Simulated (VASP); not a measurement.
# GaN: structure and properties in VASP, part 2 of 5

What structure does GaN take at this level, and what are its properties? The start is a computed cell from the Materials Project.

VASP 6.6.1; r2SCAN with rVV10; plane waves and PAW (Ga_d, N).

So far, gap on the k-mesh (eV): step 2 (full relaxation (r2SCAN + rVV10)) 2.13.

## 3. Density, ELF and potential (r2SCAN + rVV10)

The relaxed cell gets a fresh self-consistent run, on a basis set for its own volume, to fix the density and to check the remaining stress.

Contents of INCAR:

```
SYSTEM = GaN
PREC = Accurate
ENCUT = 520
EDIFF = 1E-06
NELM = 100
ISMEAR = 0
SIGMA = 0.05
LREAL = .FALSE.
ALGO = Normal
METAGGA = R2SCAN
LUSE_VDW = .TRUE.
IVDW_NL = 2
BPARAM = 11.95
CPARAM = 0.0093
LASPH = .TRUE.
NBANDS = 15
LORBIT = 11
LWAVE = .FALSE.
LCHARG = .TRUE.
ISIF = 2
LELF = .TRUE.
LVHAR = .TRUE.
```

Contents of POSCAR:

```
GaN
1.0
    0.0000000000      2.2479037018      2.2479037018
    2.2479037018      0.0000000000      2.2479037018
    2.2479037018      2.2479037018      0.0000000000
Ga N
1 1
Direct
    0.0000000000      0.0000000000      0.0000000000
    0.7500000000      0.7500000000      0.7500000000
```

Contents of KPOINTS:

```
Automatic mesh
0
Gamma
7 7 7
0 0 0
```

PAW data sets: Ga_d and N (PBE family, release 64).

The run is started by

```console
$ mpirun -np 2 vasp_std
```

Output:

```text
[banner, memory and clock lines left out]
running    2 mpi-ranks, on    1 nodes
 distrk:  each k-point on    2 cores,    1 groups
 distr:  one band on    1 cores,    2 groups

 POSCAR found type information on POSCAR GaN
 POSCAR found :  2 types and       2 ions
 [... a notice as in an earlier step ...]

 [... a notice as in an earlier step ...]

 LDA part: xc-table for (None), standard interpolation
|                                                                             |
|           W    W    AA    RRRRR   N    N  II  N    N   GGGG   !!!           |
|           W    W   A  A   R    R  NN   N  II  NN   N  G    G  !!!           |
|           W    W  A    A  R    R  N N  N  II  N N  N  G       !!!           |
|           W WW W  AAAAAA  RRRRR   N  N N  II  N  N N  G  GGG   !            |
|           WW  WW  A    A  R   R   N   NN  II  N   NN  G    G                |
|           W    W  A    A  R    R  N    N  II  N    N   GGGG   !!!           |
|                                                                             |
|     The number of bands has been changed from the values supplied in        |
|     The orbitals not found in the WAVECAR file will be initialized with     |
|     random numbers, which is usually adequate. For correlated               |
|     calculations, however, you should redo the groundstate calculation.     |
|     I found NBANDS = 15. Now, NBANDS = 16.                                  |
|                                                                             |

 POSCAR, INCAR and KPOINTS ok, starting setup
 FFT: planning ... GRIDC
 FFT: planning ... GRID_SOFT
 FFT: planning ... GRID
 WAVECAR not read
 entering main loop
       N       E                     dE             d eps       ncg     rms          rms(c)
Total rVV10 correction in eV:      0.4612137    19.3421240
DAV:   1     0.727048201353E+02    0.72705E+02   -0.93908E+03   720   0.203E+03
DAV:   2    -0.201423904389E+02   -0.92847E+02   -0.84138E+02   736   0.344E+02
DAV:   3    -0.262285441007E+02   -0.60862E+01   -0.60680E+01   744   0.733E+01
DAV:   4    -0.263034530820E+02   -0.74909E-01   -0.74897E-01   800   0.870E+00
DAV:   5    -0.263043908579E+02   -0.93778E-03   -0.93777E-03   744   0.906E-01    0.714E+00
Total rVV10 correction in eV:      0.4811144    19.3421251
DAV:   6    -0.213194282934E+02    0.49850E+01   -0.34771E+00   976   0.410E+01    0.247E+00
Total rVV10 correction in eV:      0.4867911    19.3421250
DAV:   7    -0.213925408125E+02   -0.73113E-01   -0.42803E-01   688   0.696E+00    0.173E+00
Total rVV10 correction in eV:      0.4925780    19.3421250
DAV:   8    -0.214016860361E+02   -0.91452E-02   -0.35211E-02   856   0.481E+00    0.226E-01
Total rVV10 correction in eV:      0.4939899    19.3421250
DAV:   9    -0.214002761013E+02    0.14099E-02   -0.12353E-02   968   0.284E+00    0.140E-01
Total rVV10 correction in eV:      0.4939983    19.3421250
DAV:  10    -0.214003868406E+02   -0.11074E-03   -0.79497E-04   704   0.252E-01    0.148E-01
Total rVV10 correction in eV:      0.4939512    19.3421250
DAV:  11    -0.214004593938E+02   -0.72553E-04   -0.62664E-05  1016   0.230E-01    0.127E-01
Total rVV10 correction in eV:      0.4938936    19.3421250
DAV:  12    -0.214004236342E+02    0.35760E-04   -0.12059E-04   768   0.152E-01    0.654E-02
Total rVV10 correction in eV:      0.4939253    19.3421250
DAV:  13    -0.214004164255E+02    0.72087E-05   -0.81738E-06   840   0.536E-02    0.584E-02
Total rVV10 correction in eV:      0.4940130    19.3421250
DAV:  14    -0.214003956657E+02    0.20760E-04   -0.20732E-05   960   0.103E-01    0.373E-02
Total rVV10 correction in eV:      0.4941258    19.3421250
DAV:  15    -0.214003813664E+02    0.14299E-04   -0.30384E-05   952   0.114E-01    0.122E-02
Total rVV10 correction in eV:      0.4941567    19.3421250
DAV:  16    -0.214003790744E+02    0.22920E-05   -0.80960E-06   872   0.341E-02    0.423E-03
Total rVV10 correction in eV:      0.4941577    19.3421250
DAV:  17    -0.214003795631E+02   -0.48861E-06   -0.38573E-07   368   0.626E-03
Total rVV10 correction in eV:      0.4941617    19.3421250
Total rVV10 correction in eV:      0.4941623    19.3421250
   1 F= -.21400380E+02 E0= -.21400380E+02  d E =-.143309E-11
```

Run time: 16 s. Hardware: 2 MPI ranks of Intel Xeon 6975P-C (Granite Rapids), shared host; peak memory 0.33 GiB.

OUTCAR, selected parts (step 3):

```text
  LATTYP: Found a face centered cubic cell.
 ALAT       =     4.4958074036

The static configuration has the point symmetry T_d .

 Found     20 irreducible k-points:

   k-points           NKPTS =     20   k-points in BZ     NKDIM =     20   number of bands    NBANDS=     16

   ENCUT  =  520.0 eV  38.22 Ry    6.18 a.u.   5.91  5.91  5.91*2*pi/ulx,y,z

   NELECT =      18.0000    total number of electrons

 E-fermi :   5.3038

 k-point     1 :       0.0000    0.0000    0.0000
  band No.  band energies     occupation
    ...
      5      -8.3721      2.00000
      6      -8.3721      2.00000
      7       5.0861      2.00000
      8       5.0861      2.00000
      9       5.0861      2.00000
     10       7.2190      0.00000
     11      16.1193      0.00000
     12      16.1194      0.00000
     13      16.1194      0.00000
     14      23.6719      0.00000
    ...

 k-point     2 :       0.1429    0.0000    0.0000
  band No.  band energies     occupation
    ...
      5      -8.3737      2.00000
      6      -8.3737      2.00000
      7       3.2153      2.00000
      8       4.8716      2.00000
      9       4.8716      2.00000
     10       8.5917      0.00000
     11      15.2498      0.00000
     12      16.4237      0.00000
     13      16.4238      0.00000
     14      22.9129      0.00000
    ...

  Total        0.0141563      0.0141563      0.0141563      0.0000000     -0.0000000      0.0000000
  in kB        0.9983804      0.9983804      0.9983804      0.0000000     -0.0000000      0.0000000
  external PRESSURE =       0.9983804 kB  Pullay stress =       0.0000000 kB

  energy-cutoff  :      520.00
  volume of cell :       22.72
      direct lattice vectors                 reciprocal lattice vectors
     0.000000000  2.247903702  2.247903702    -0.222429457  0.222429457  0.222429457
     2.247903702  0.000000000  2.247903702     0.222429457 -0.222429457  0.222429457
     2.247903702  2.247903702  0.000000000     0.222429457  0.222429457 -0.222429457

 POSITION                                       TOTAL-FORCE (eV/Angst)
 -----------------------------------------------------------------------------------
      0.00000      0.00000      0.00000         0.000000      0.000000      0.000000
      3.37186      3.37186      3.37186        -0.000000     -0.000000     -0.000000
 -----------------------------------------------------------------------------------
    total drift:                               -0.000008     -0.000008     -0.000008

  FREE ENERGIE OF THE ION-ELECTRON SYSTEM (eV)
  ---------------------------------------------------
  free  energy   TOTEN  =       -21.4003795631 eV

  energy  without entropy=      -21.4003795630  energy(sigma->0) =      -21.40037956

 total charge
# of ion       s       p       d       tot
------------------------------------------
    1        0.758   0.887  10.193  11.839
    2        1.231   2.543   0.000   3.774
--------------------------------------------------
tot          1.989   3.430  10.193  15.613

[... 4 parts as in an earlier step ...]

[... 5 further parts left out ...]
```

Numbers from this step:

```
SCF cycles                     : 17
bands                          : 16
Fermi energy                   : 5.304 eV
pressure                       : 0.09984 GPa
gap on the k-mesh              : 2.133 eV
least direct gap on the k-mesh : 2.133 eV
```

Valence electrons inside each PAW sphere by angular momentum. Sphere charges, by row:

| atom | s (e) | p (e) | d (e) | tot (e) |
| --- | --- | --- | --- | --- |
| Ga1 | 0.758 | 0.887 | 10.19 | 11.84 |
| N2 | 1.231 | 2.543 | 0 | 3.774 |

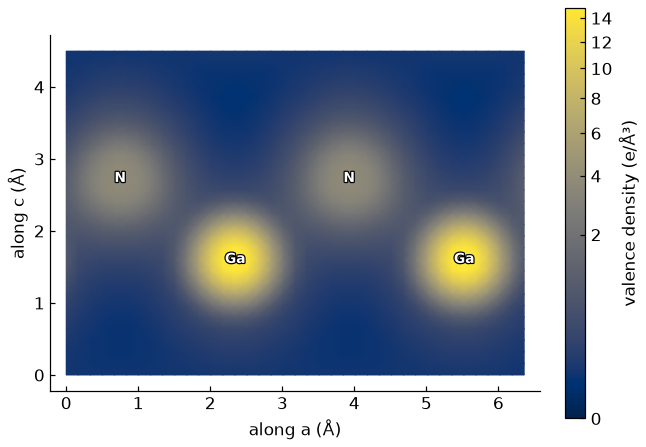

Valence density in the ac plane of a cell with a along [110], b along [-110] and c along [001] of the cube at fractional y = 0.000, with atoms of Ga and N within 0.2 Å of it. It is the smooth field of the valence electrons, not physical close to the nuclei. The map starts off the cell's origin, so that atoms lie inside it. The colour scale is stretched toward low values.

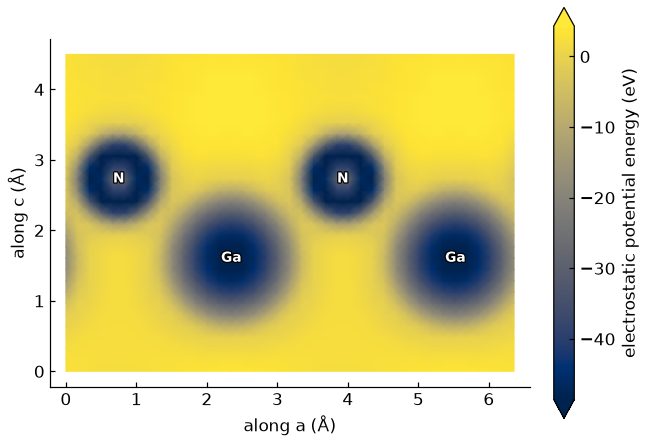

Electrostatic potential energy in the ac plane of a cell with a along [110], b along [-110] and c along [001] of the cube at fractional y = 0.000, with atoms of Ga and N within 0.2 Å of it. With pseudopotentials it is smooth inside the atoms' cores, unlike the true potential. The map starts off the cell's origin, so that atoms lie inside it.

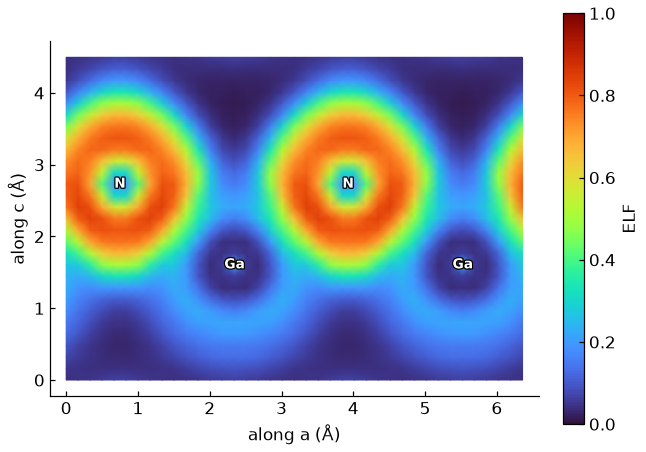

ELF in the ac plane of a cell with a along [110], b along [-110] and c along [001] of the cube at fractional y = 0.000, with atoms of Ga and N within 0.2 Å of it. It is the smooth field of the valence electrons, not physical close to the nuclei. The map starts off the cell's origin, so that atoms lie inside it.

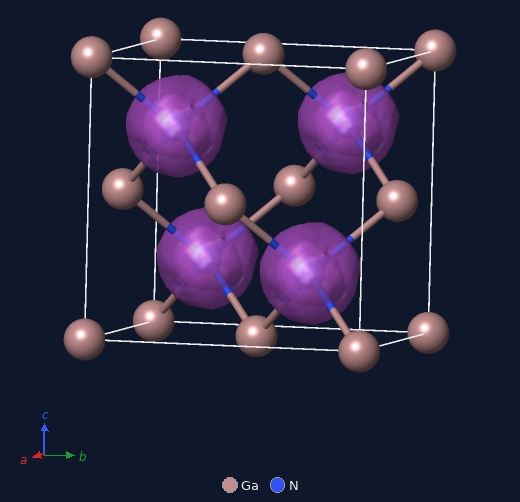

Surface of ELF = 0.77. Bonds to atoms that aren't drawn are left out.

In this run the pressure is 0.10 GPa, small enough to go on.

## 4. Band structure (r2SCAN + rVV10)

The mesh alone shows little of the dispersion and can miss band extrema, so KPOINTS_OPT adds a path through the symmetry points after the self-consistent cycle.

Changes to INCAR since step 3:

```diff
@@ -15,8 +15,6 @@
 LASPH = .TRUE.
-NBANDS = 15
+NBANDS = 21
 LORBIT = 11
 LWAVE = .FALSE.
-LCHARG = .TRUE.
-ISIF = 2
-LELF = .TRUE.
-LVHAR = .TRUE.
+LCHARG = .FALSE.
+KPAR = 2
```

POSCAR is that of step 3.

KPOINTS is that of step 3.

Contents of KPOINTS_OPT:

```
Line mode
16
Line-mode
Reciprocal
  0.00000000   0.00000000   0.00000000 GAMMA
  0.50000000   0.00000000   0.50000000 X

  0.50000000   0.00000000   0.50000000 X
  0.50000000   0.25000000   0.75000000 W

  0.50000000   0.25000000   0.75000000 W
  0.37500000   0.37500000   0.75000000 K

  0.37500000   0.37500000   0.75000000 K
  0.00000000   0.00000000   0.00000000 GAMMA

  0.00000000   0.00000000   0.00000000 GAMMA
  0.50000000   0.50000000   0.50000000 L

  0.50000000   0.50000000   0.50000000 L
  0.62500000   0.25000000   0.62500000 U

  0.62500000   0.25000000   0.62500000 U
  0.50000000   0.25000000   0.75000000 W

  0.50000000   0.25000000   0.75000000 W
  0.50000000   0.50000000   0.50000000 L

  0.50000000   0.50000000   0.50000000 L
  0.37500000   0.37500000   0.75000000 K

  0.62500000   0.25000000   0.62500000 U
  0.50000000   0.00000000   0.50000000 X
```

The run is started by

```console
$ mpirun -np 2 vasp_std
```

Output:

```text
[banner, memory and clock lines left out]
running    2 mpi-ranks, on    1 nodes
 distrk:  each k-point on    1 cores,    2 groups
 distr:  one band on    1 cores,    1 groups

 POSCAR found type information on POSCAR GaN
 POSCAR found :  2 types and       2 ions
 [... a notice as in an earlier step ...]

 [... a notice as in an earlier step ...]

 LDA part: xc-table for (None), standard interpolation
 POSCAR, INCAR and KPOINTS ok, starting setup
 FFT: planning ... GRIDC
 FFT: planning ... GRID_SOFT
 FFT: planning ... GRID
 WAVECAR not read
 entering main loop
       N       E                     dE             d eps       ncg     rms          rms(c)
Total rVV10 correction in eV:      0.4612137    19.3421240
Total rVV10 correction in eV:      0.4612137    19.3421240
DAV:   1     0.999420570493E+02    0.99942E+02   -0.86416E+03  1039   0.157E+03
DAV:   2    -0.161038499961E+02   -0.11605E+03   -0.10452E+03   870   0.364E+02
DAV:   3    -0.261690323069E+02   -0.10065E+02   -0.99588E+01   958   0.740E+01
DAV:   4    -0.263031725597E+02   -0.13414E+00   -0.13408E+00   963   0.913E+00
DAV:   5    -0.263043918485E+02   -0.12193E-02   -0.12193E-02   993   0.845E-01    0.714E+00
Total rVV10 correction in eV:      0.4811148    19.3421251
Total rVV10 correction in eV:      0.4811148    19.3421251
DAV:   6    -0.213185221347E+02    0.49859E+01   -0.22597E+00  1228   0.313E+01    0.246E+00
Total rVV10 correction in eV:      0.4868011    19.3421250
Total rVV10 correction in eV:      0.4868011    19.3421250
DAV:   7    -0.213936894569E+02   -0.75167E-01   -0.40483E-01   920   0.544E+00    0.174E+00
Total rVV10 correction in eV:      0.4924021    19.3421250
Total rVV10 correction in eV:      0.4924021    19.3421250
DAV:   8    -0.214017003851E+02   -0.80109E-02   -0.27919E-02  1028   0.347E+00    0.237E-01
Total rVV10 correction in eV:      0.4939878    19.3421250
Total rVV10 correction in eV:      0.4939878    19.3421250
DAV:   9    -0.214002738162E+02    0.14266E-02   -0.95961E-03  1166   0.209E+00    0.129E-01
Total rVV10 correction in eV:      0.4939792    19.3421250
Total rVV10 correction in eV:      0.4939792    19.3421250
DAV:  10    -0.214003561833E+02   -0.82367E-04   -0.64280E-04   955   0.179E-01    0.130E-01
Total rVV10 correction in eV:      0.4939539    19.3421250
Total rVV10 correction in eV:      0.4939539    19.3421250
DAV:  11    -0.214003539499E+02    0.22334E-05   -0.52957E-06  1237   0.258E-02    0.136E-01
Total rVV10 correction in eV:      0.4945850    19.3421250
Total rVV10 correction in eV:      0.4945850    19.3421250
DAV:  12    -0.214004313756E+02   -0.77426E-04   -0.10216E-03   987   0.345E-01    0.121E-01
Total rVV10 correction in eV:      0.4944534    19.3421250
Total rVV10 correction in eV:      0.4944534    19.3421250
DAV:  13    -0.214004071403E+02    0.24235E-04   -0.14970E-04   984   0.156E-01    0.746E-02
Total rVV10 correction in eV:      0.4943130    19.3421250
Total rVV10 correction in eV:      0.4943130    19.3421250
DAV:  14    -0.214003798989E+02    0.27241E-04   -0.44952E-05  1030   0.803E-02    0.364E-02
Total rVV10 correction in eV:      0.4942188    19.3421250
Total rVV10 correction in eV:      0.4942188    19.3421250
DAV:  15    -0.214003780191E+02    0.18798E-05   -0.23250E-05  1149   0.568E-02    0.125E-02
Total rVV10 correction in eV:      0.4941967    19.3421250
Total rVV10 correction in eV:      0.4941967    19.3421250
DAV:  16    -0.214003786862E+02   -0.66717E-06   -0.33076E-06   992   0.148E-02
Total rVV10 correction in eV:      0.4941940    19.3421250
Total rVV10 correction in eV:      0.4941940    19.3421250
Total rVV10 correction in eV:      0.4941739    19.3421250
Total rVV10 correction in eV:      0.4941739    19.3421250
   1 F= -.21400379E+02 E0= -.21400379E+02  d E =-.574979E-16
 Start KPOINTS_OPT (optional k-point list driver)
k-point batch [1-20\160]
       N       E                     dE             ncg
DAV:   1     0.523277291152E+03   -0.92939E+04     1034
DAV:   2    -0.161570239899E+04   -0.21390E+04      870
DAV:   3    -0.179111835848E+04   -0.17542E+03      969
DAV:   4    -0.179344536288E+04   -0.23270E+01      948
DAV:   5    -0.179346405180E+04   -0.18689E-01      990
DAV:   6    -0.179346450407E+04   -0.45227E-03      993
DAV:   7    -0.179346451831E+04   -0.14239E-04      963
DAV:   8    -0.179346451873E+04   -0.41608E-06      726
[...]
k-point batch [141-160\160]
       N       E                     dE             ncg
DAV:   1     0.471453285922E+03   -0.15947E+05     1016
DAV:   2    -0.172931187458E+04   -0.22008E+04      874
DAV:   3    -0.192255123820E+04   -0.19324E+03     1045
DAV:   4    -0.192512968530E+04   -0.25784E+01      990
DAV:   5    -0.192515034323E+04   -0.20658E-01     1004
DAV:   6    -0.192515089765E+04   -0.55443E-03     1050
DAV:   7    -0.192515091926E+04   -0.21602E-04      982
DAV:   8    -0.192515092001E+04   -0.75058E-06      856
```

Run time: 40 s. Hardware: 2 MPI ranks; peak memory 0.4 GiB.

From OUTCAR (step 4):

```text
The static configuration has the point symmetry T_d .

 Found     20 irreducible k-points:

   k-points           NKPTS =     20   k-points in BZ     NKDIM =     20   number of bands    NBANDS=     21

   NELECT =      18.0000    total number of electrons

 E-fermi :   5.3542

 k-point     1 :       0.0000    0.0000    0.0000
  band No.  band energies     occupation
    ...
      5      -8.3708      2.00000
      6      -8.3708      2.00000
      7       5.0845      2.00000
      8       5.0845      2.00000
      9       5.0845      2.00000
     10       7.2189      0.00000
     11      16.1200      0.00000
     12      16.1201      0.00000
     13      16.1201      0.00000
     14      23.6724      0.00000
    ...

 k-point     2 :       0.1429    0.0000    0.0000
  band No.  band energies     occupation
    ...
      5      -8.3725      2.00000
      6      -8.3724      2.00000
      7       3.2143      2.00000
      8       4.8701      2.00000
      9       4.8701      2.00000
     10       8.5912      0.00000
     11      15.2502      0.00000
     12      16.4243      0.00000
     13      16.4244      0.00000
     14      22.9134      0.00000
    ...

  Total        0.0074377      0.0074377      0.0074377     -0.0000000     -0.0000000      0.0000000
  in kB        0.5245502      0.5245502      0.5245502     -0.0000000     -0.0000000      0.0000000
  external PRESSURE =       0.5245502 kB  Pullay stress =       0.0000000 kB

 POSITION                                       TOTAL-FORCE (eV/Angst)
 -----------------------------------------------------------------------------------
      0.00000      0.00000      0.00000        -0.000000     -0.000000     -0.000000
      3.37186      3.37186      3.37186         0.000000      0.000000      0.000000
 -----------------------------------------------------------------------------------
    total drift:                               -0.000008     -0.000008     -0.000008

  FREE ENERGIE OF THE ION-ELECTRON SYSTEM (eV)
  ---------------------------------------------------
  free  energy   TOTEN  =       -21.4003786862 eV

  energy  without entropy=      -21.4003786862  energy(sigma->0) =      -21.40037869

 total charge
# of ion       s       p       d       tot
------------------------------------------
    1        0.757   0.887  10.193  11.838
    2        1.231   2.543   0.000   3.775
--------------------------------------------------
tot          1.989   3.430  10.193  15.613

[... 7 parts as in an earlier step ...]

[... 5 further parts left out ...]
```

Spin-orbit coupling is off here; it would split degenerate levels.

This step gave:

| Item | Value |
| --- | --- |
| SCF cycles | 16 |
| bands | 21 |
| Fermi energy | 5.354 eV |
| pressure | 0.05246 GPa |
| least gap on mesh and path | 2.134 eV |
| least direct gap on mesh and path | 2.134 eV |

Electronic bands along the path, in eV, zero at the valence-band top; v1 is the highest filled band, c1 the lowest empty one:

| point | v3 | v2 | v1 | c1 | c2 |
| --- | --- | --- | --- | --- | --- |
| Γ | 0.00 | 0.00 | 0.00 | 2.13 | 11.03 |
| X | -6.26 | -2.82 | -2.82 | 3.72 | 7.26 |
| W | -5.80 | -3.84 | -3.75 | 6.70 | 9.18 |
| K | -5.98 | -4.40 | -2.26 | 5.43 | 8.57 |
| Γ | 0.00 | 0.00 | 0.00 | 2.13 | 11.03 |
| L | -7.23 | -1.01 | -1.01 | 5.19 | 9.44 |
| U | -5.98 | -4.40 | -2.26 | 5.43 | 8.57 |
| W | -5.80 | -3.84 | -3.75 | 6.70 | 9.18 |
| L | -7.23 | -1.01 | -1.01 | 5.19 | 9.44 |
| K | -5.98 | -4.40 | -2.26 | 5.43 | 8.57 |
| jump to U | -5.98 | -4.40 | -2.26 | 5.43 | 8.57 |
| X | -6.26 | -2.82 | -2.82 | 3.72 | 7.26 |

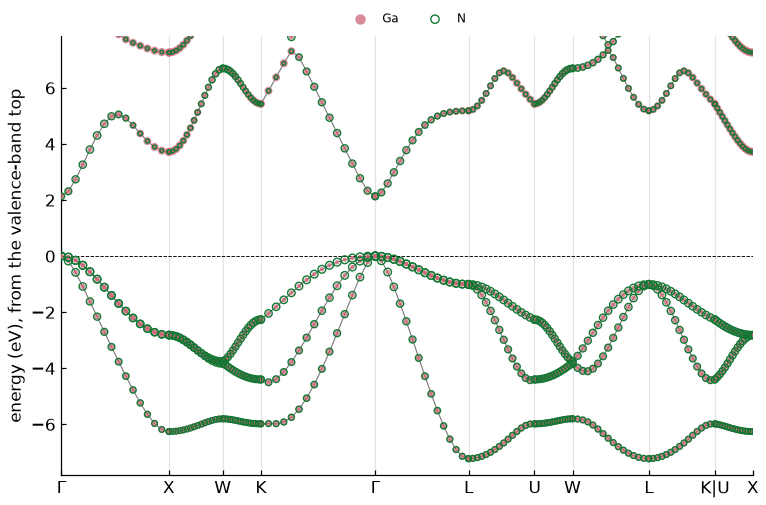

Electronic bands along the path; dots are coloured as in the legend, and their area grows with the weight.

The path finds the gap of the mesh within 0.02 eV, so the mesh comes close to both band edges.

(Part 2 of 5 ends here.)

[Lines on the potential files, build, host, timing and source positions are cut from VASP's logs without a mark.]

[Logs are printed without paths, hosts, clocks, repeated set-up lines and the standing remarks that a program may print on its own settings, such as how far it seeks lower states.]

[Hosts, paths, dates, database ids (printed as entryN), source tags and the programs' standing remarks are cut or masked in the printed files.]

[A measured line is paired with the nearest computed mode of its activity, which favours agreement.]

[In band tables of VASP the shares of atoms and orbitals are scaled to a sum of 1 inside the atoms' spheres.]
